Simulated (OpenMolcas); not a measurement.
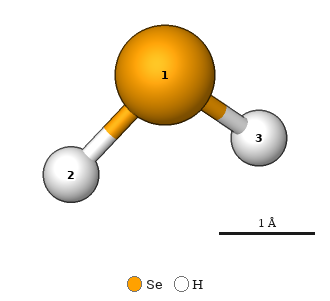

**Figure 1.** The input geometry (ball-and-stick view, seen at a tilt; atoms are numbered from 1 in the order of the input).

# Geometry relaxation of H2Se (part 1 of 4)

System: H2Se, SMILES [SeH2].
Method: PBE0/def2-SVP, RKS (OpenMolcas 26.06).

The geometry comes from this level: PBE0-D4/def2-TZVP.

Log
```
--- Start Module: gateway ---

                                              &GATEWAY

                       available to each process: 1.9 GB of memory, 1 thread

 Basis Set     1 Label: SE.DEF2-SVP
 Basis set is read from library:.
 basistype.tbl is not found

 Basis Set     2 Label: H.DEF2-SVP
 Basis set is read from library:.
 basistype.tbl is not found

++    Symmetry information:
      ---------------------

                    Character Table for C1

                             E
                    a        1  x, y, xy, Rz, z, xz, Ry, yz, Rx, I
--

++    Basis set information:
      ----------------------

      Basis set label: SE.DEF2-SVP.........

      Electronic valence basis set:
      ------------------
      Associated Effective Charge  34.000000 au
      Associated Actual Charge     34.000000 au
      Nuclear Model: Point charge

      Shell  nPrim  nBasis  Cartesian Spherical Contaminant
         s      14       5        X
         p      10       4        X
         d       6       3                 X

      Basis set label: H.DEF2-SVP.........

      Electronic valence basis set:
      ------------------
      Associated Effective Charge   1.000000 au
      Associated Actual Charge      1.000000 au
      Nuclear Model: Point charge

      Shell  nPrim  nBasis  Cartesian Spherical Contaminant
         s       4       2        X
         p       1       1        X
--

++    Molecular structure info:
      -------------------------

                    ************************************************
                    **** Cartesian Coordinates / bohr, angstrom ****
                    ************************************************

     Center  Label                x              y              z                     x              y              z
        1      SE1              1.059494      -0.519108       0.529482              0.560660      -0.274700       0.280190
        2      H2               0.085850       2.063354       0.271894              0.045430       1.091880       0.143880
        3      H3              -1.145344      -1.544265      -0.801357             -0.606090      -0.817190      -0.424060

                    ***************************************
                    *    InterNuclear Distances / bohr    *
                    ***************************************

               1 SE1           2 H2            3 H3
    1 SE1      0.000000
    2 H2       2.771902        0.000000
    3 H3       2.771893        3.960129        0.000000

                    *******************************************
                    *    InterNuclear Distances / angstrom    *
                    *******************************************

               1 SE1           2 H2            3 H3
    1 SE1      0.000000
    2 H2       1.466828        0.000000
    3 H3       1.466823        2.095610        0.000000

                    **************************************
                    *    Valence Bond Angles / degree    *
                    **************************************
                          Atom centers                 Phi
                      2 H2       1 SE1      3 H3        91.18
--

            Nuclear Potential Energy             24.78444521 au

--- Stop Module: gateway /rc=_RC_ALL_IS_WELL_ ---

>>> EXPORT MOLCAS_MAXITER = 50

--- Start Module: seward ---

                                              &SEWARD

                       available to each process: 1.9 GB of memory, 1 thread

               SEWARD will generate:
                  Multipole Moment integrals up to order  2
                  Kinetic Energy integrals
                  Nuclear Attraction integrals (point charge)
                  One-Electron Hamiltonian integrals
                  Velocity integrals
                  Orbital angular momentum around (  1.0204  -0.5000   0.5099 )
                  Velocity quadrupole around (  1.0204  -0.5000   0.5099 )
                  Two-Electron Repulsion integrals

                   Integrals are discarded if absolute value <: 1.00E-14
                   Integral cutoff threshold is set to       <: 1.00E-16

            Nuclear Potential Energy             24.78444521 au

      Basis set specifications :
      Symmetry species         a
      Basis functions           42

--- Stop Module: seward /rc=_RC_ALL_IS_WELL_ ---
--- Module seward spent 2 seconds ---

--- Start Module: scf ---

                                                &SCF

                       available to each process: 1.9 GB of memory, 1 thread

 ###############################################################################
 ###     Minimized-density-differences option turned off!                    ###
 ###############################################################################
++    Input section:
      --------------

      Header of the integral files:

      Cartesian coordinates in angstrom:
      -----------------------------------------------------
      No.  Label        X            Y            Z
      -----------------------------------------------------
       1   SE1        0.56066000  -0.27470000   0.28019000
       2   H2         0.04543000   1.09188000   0.14388000
       3   H3        -0.60609000  -0.81719000  -0.42406000
      -----------------------------------------------------
      Nuclear repulsion energy =   24.78444521
--

++    Orbital specifications:
      -----------------------

      Symmetry species               1
                                     a
      Frozen orbitals                0
      Occupied orbitals             18
      Secondary orbitals            24
      Deleted orbitals               0
      Total number of orbitals      42
      Number of basis functions     42
--

      Molecular charge                           0.000

      Numerical integration parameters
      --------------------------------
      Radial quadrature type:                         MHL
      Size of radial grid:                            75
      Lebedev angular grid:                           29
      Angular grid pruned with the crowding factor:  3.00E+00
                                 and fading factor:  6.00E+00
      Screening threshold for integral computation:   1.00E-11
      Radial quadrature accuracy:                     1.00E-25
      Maximum batch size:                             128
      AO values are stored on disk
      The same grid will be used for all iterations.

      DFT functional specifications
      -----------------------------
      Using Libxc version: 6.2.2
      Please cite the following reference:
      S. Lehtola, C. Steigemann, M. J.T. Oliveira, and M. A.L. Marques.,  SoftwareX 7, 1–5 (2018) doi:10.1016/j.softx.2017.11.002

      * PBEH (PBE0)

++    Optimization specifications:
      ----------------------------

      SCF Algorithm: Conventional
      D(i)-D(i-1) density differences are used
      Number of density matrices in core                 5
      Maximum number of NDDO SCF iterations            400
      Maximum number of HF SCF iterations              400
      Threshold for SCF energy change             1.00E-09
      Threshold for density matrix                1.00E-04
      Threshold for Fock matrix                   1.50E-04
      Threshold for linear dependence             1.00E-09
      Threshold at which DIIS is turned on        1.50E-01
      Maximum depth in the DIIS procedure                5
      Maximum depth in the BFGS Hessian update          30
      Threshold at which QNR/C2DIIS is turned on  7.50E-02
      Threshold for Norm(delta) (QNR/C2DIIS)      1.00E-03
      All orbitals punched on: SCFORB
--

      Input vectors read from INPORB
      Orbital file label: *Guess orbitals

++ Convergence information
                                   PBE0       iterations: Energy and convergence statistics

Iter     Tot. PBE0       One-elec.       Two-elec.     Energy      Max Dij or  Max Fij      DNorm      TNorm      AccCon     Time
         Energy          Energy          Energy        Change      Delta Norm                                                in Sec.

 The total and one-electron energies are shifted by a value of      2000. a.u.

   1  -402.071076931 -1456.889724338  1030.034202202   0.00E+00    2.63E-01*   2.77E-01*    1.04E+01   3.17E+02   None         0.
   2  -402.152464937 -1462.350988351  1035.414078210  -8.14E-02*   1.02E-01*   3.70E-02*    1.02E+00   3.18E+02   EDIIS        0.
   3  -402.161628880 -1458.005163290  1031.059089205  -9.16E-03*   6.16E-03*   1.31E-02*    6.51E-01   3.18E+02   c2DIIS       0.
   4  -402.166258733 -1460.235747010  1033.285043072  -4.63E-03*   4.91E-03*   5.92E-03*    5.18E-02   3.18E+02   QNRc2DIIS    0.
   5  -402.166281857 -1459.710964304  1032.760237243  -2.31E-05*   2.78E-03*   4.39E-03*    2.99E-02   3.18E+02   QNRc2DIIS    0.
   6  -402.166327828 -1459.977741971  1033.026968938  -4.60E-05*   4.68E-04    2.29E-04*    1.74E-02   3.18E+02   QNRc2DIIS    0.
   7  -402.166328281 -1459.967097749  1033.016324264  -4.53E-07*   5.19E-05    2.37E-05     2.56E-03   3.18E+02   QNRc2DIIS    0.
   8  -402.166328284 -1459.966383070  1033.015609581  -3.38E-09*   1.60E-05    9.58E-06     2.04E-04   3.18E+02   QNRc2DIIS    0.
   9  -402.166328285 -1459.966764354  1033.015990864  -6.53E-10    1.47E-07    6.08E-08     6.45E-05   3.18E+02   QNRc2DIIS    0.

       Convergence after   9 Iterations
--

 *****************************************************************************************************************************
 *                                             SCF/KS-DFT Program, Final results                                             *
 *                                                       Final Results                                                       *
 *****************************************************************************************************************************

::    Total KS-DFT energy                           -2402.1663282848
      One-electron energy                           -3459.9667643539
      Two-electron energy                            1033.0159908641
      Nuclear repulsion energy                         24.7844452050
      Kinetic energy (interpolated)                  2399.5574309000
      Virial theorem                                    1.0010872411
      Total spin, S(S+1)                                0.0000000000
      Total spin, S                                     0.0000000000
      Max non-diagonal density matrix element           0.0000001884
      Max non-diagonal Fock matrix element              0.0000000074

      No orbitals printed

++    Molecular charges:
      ------------------

      Mulliken charges per centre
      ---------------------------

                SE1     H2      H3
      Total   34.1257  0.9372  0.9372

      N-E     -0.1257  0.0628  0.0628

      Total electronic charge=   36.000000

      Total            charge=   -0.000000
--

++    Molecular properties:
      ---------------------

      Charge (e):
                      =   -0.0000
      Dipole Moment (debye):
      Origin of the operator (angstrom)=    0.5400   -0.2646    0.2699
                   X= -7.8392E-01               Y=  3.8408E-01               Z= -3.9176E-01           Total=  9.5683E-01
      Quadrupole Moment (debye*angstrom):
      Origin of the operator (angstrom)=    0.5400   -0.2646    0.2699
                  XX= -1.9021E+01              XY=  1.2478E-01              XZ=  1.5706E+00              YY= -1.7490E+01
                  YZ=  5.4172E-01              ZZ= -2.0909E+01
      In traceless form (debye*angstrom)
                  XX=  1.7846E-01              XY=  1.8718E-01              XZ=  2.3559E+00              YY=  2.4750E+00
                  YZ=  8.1259E-01              ZZ= -2.6534E+00
--

--- Stop Module: scf /rc=_RC_ALL_IS_WELL_ ---
--- Module scf spent 2 seconds ---

--- Start Module: slapaf ---

                                              &SLAPAF

                       available to each process: 1.9 GB of memory, 1 thread

--- Stop Module: slapaf /rc=_RC_INVOKED_OTHER_MODULE_ ---

--- Start Module: alaska ---

                                              &ALASKA

                       available to each process: 1.9 GB of memory, 1 thread

                     Threshold for contributions to the gradient: 1.000E-07

                    ********************************************
                    * Symmetry Adapted Cartesian Displacements *
                    ********************************************

           Irreducible representation : a
           Basis function(s) of irrep: x, y, xy, Rz, z, xz, Ry, yz, Rx, I

 Basis Label        Type   Center Phase
   1   SE1          x         1     1
   2   SE1          y         1     1
   3   SE1          z         1     1
   4   H2           x         2     1
   5   H2           y         2     1
   6   H2           z         2     1
   7   H3           x         3     1
   8   H3           y         3     1
   9   H3           z         3     1

                     No automatic utilization of translational and rotational invariance of the energy is employed.

 DFT contribution computed for a moving grid.

 Conventional ERI gradients!

 **************************************************
 *              Molecular gradients               *
 **************************************************

  Irreducible representation: a
 ------------------------------------------------------------------------------------------
                              X                       Y                       Z
 ------------------------------------------------------------------------------------------
  SE1              -1.29701515576564E-03    6.29109514419746E-04   -6.48868363549937E-04
  H2                3.55566943397445E-04   -1.16470521902734E-03    6.99671038854044E-05
  H3                9.41448212367746E-04    5.35595704607594E-04    5.78901259657094E-04
 ------------------------------------------------------------------------------------------

--- Stop Module: alaska /rc=_RC_ALL_IS_WELL_ ---

--- Start Module: slapaf ---

                                              &SLAPAF

                       available to each process: 1.9 GB of memory, 1 thread

++       Slapaf input parameters:
         ------------------------

 Maximum number of iterations:                50
 Convergence test a la Schlegel.
 Convergence criterion on gradient/para.<=: 3.0E-04
 Convergence criterion on step/parameter<=: 3.0E-04
 Convergence criterion on energy change <=: 0.0E+00
 Parameters for step-restricted optimization
 Maximum step length (initial seed):       3.00E-01

 -RFO activated with parameters:
   Maximum number of data points used in RFO:      5
 Line search is performed

 -Optimization for minimum.
  Optimization method: RS-RFO.

 -Initial Hessian guessed by Hessian Model Function (HMF).
  HMF augmented with weak interactions.

 -Hessian update method: Broyden-Fletcher-Goldfarb-Shanno
  Maximum number of points in Hessian update:  5

 -Relaxation will be done on non-redundant internal coordinates, based on
  force constant weighted redundant internal coordinates.

--

 ******************************************
 * Statistics of the internal coordinates *
 ******************************************
 Translations and Rotations:         0
 Bonds                     :         2
 Angles                    :         1
 Torsions                  :         0
 Out-of-plane angles       :         0

**********************************************************************************************************************
*                                    Energy Statistics for Geometry Optimization                                     *
**********************************************************************************************************************
                       Energy     Grad      Grad              Step                 Estimated   Geom       Hessian
Iter      Energy       Change     Norm      Max    Element    Max     Element     Final Energy Update Update   Index
  1  -2402.16632828  0.00000000 0.002344  0.001658 nrc001   0.003910  nrc001    -2402.16633214 RS-RFO  None      0

       +----------------------------------+----------------------------------+
       +    Cartesian Displacements       +    Gradient in internals         +
       +  Value      Threshold Converged? +  Value      Threshold Converged? +
 +-----+----------------------------------+----------------------------------+
 + RMS + 2.9874E-03  1.2000E-03     No    + 1.3534E-03  3.0000E-04     No    +
 +-----+----------------------------------+----------------------------------+
 + Max + 3.6529E-03  1.8000E-03     No    + 1.6579E-03  4.5000E-04     No    +
 +-----+----------------------------------+----------------------------------+

 Convergence not reached yet!

*****************************************************************************************************************
*****************************************************************************************************************

++ Geometry section

********************************************************************************
  Geometrical information of the new structure
********************************************************************************
```

Run time: the OpenMolcas run behind this (3 atoms in its input) took 40 s of wall time on one thread of AMD EPYC 7R43 (Zen 3). Launch command: `pymolcas test.inp > test.log`. The host was shared with other jobs, which can slow a run.
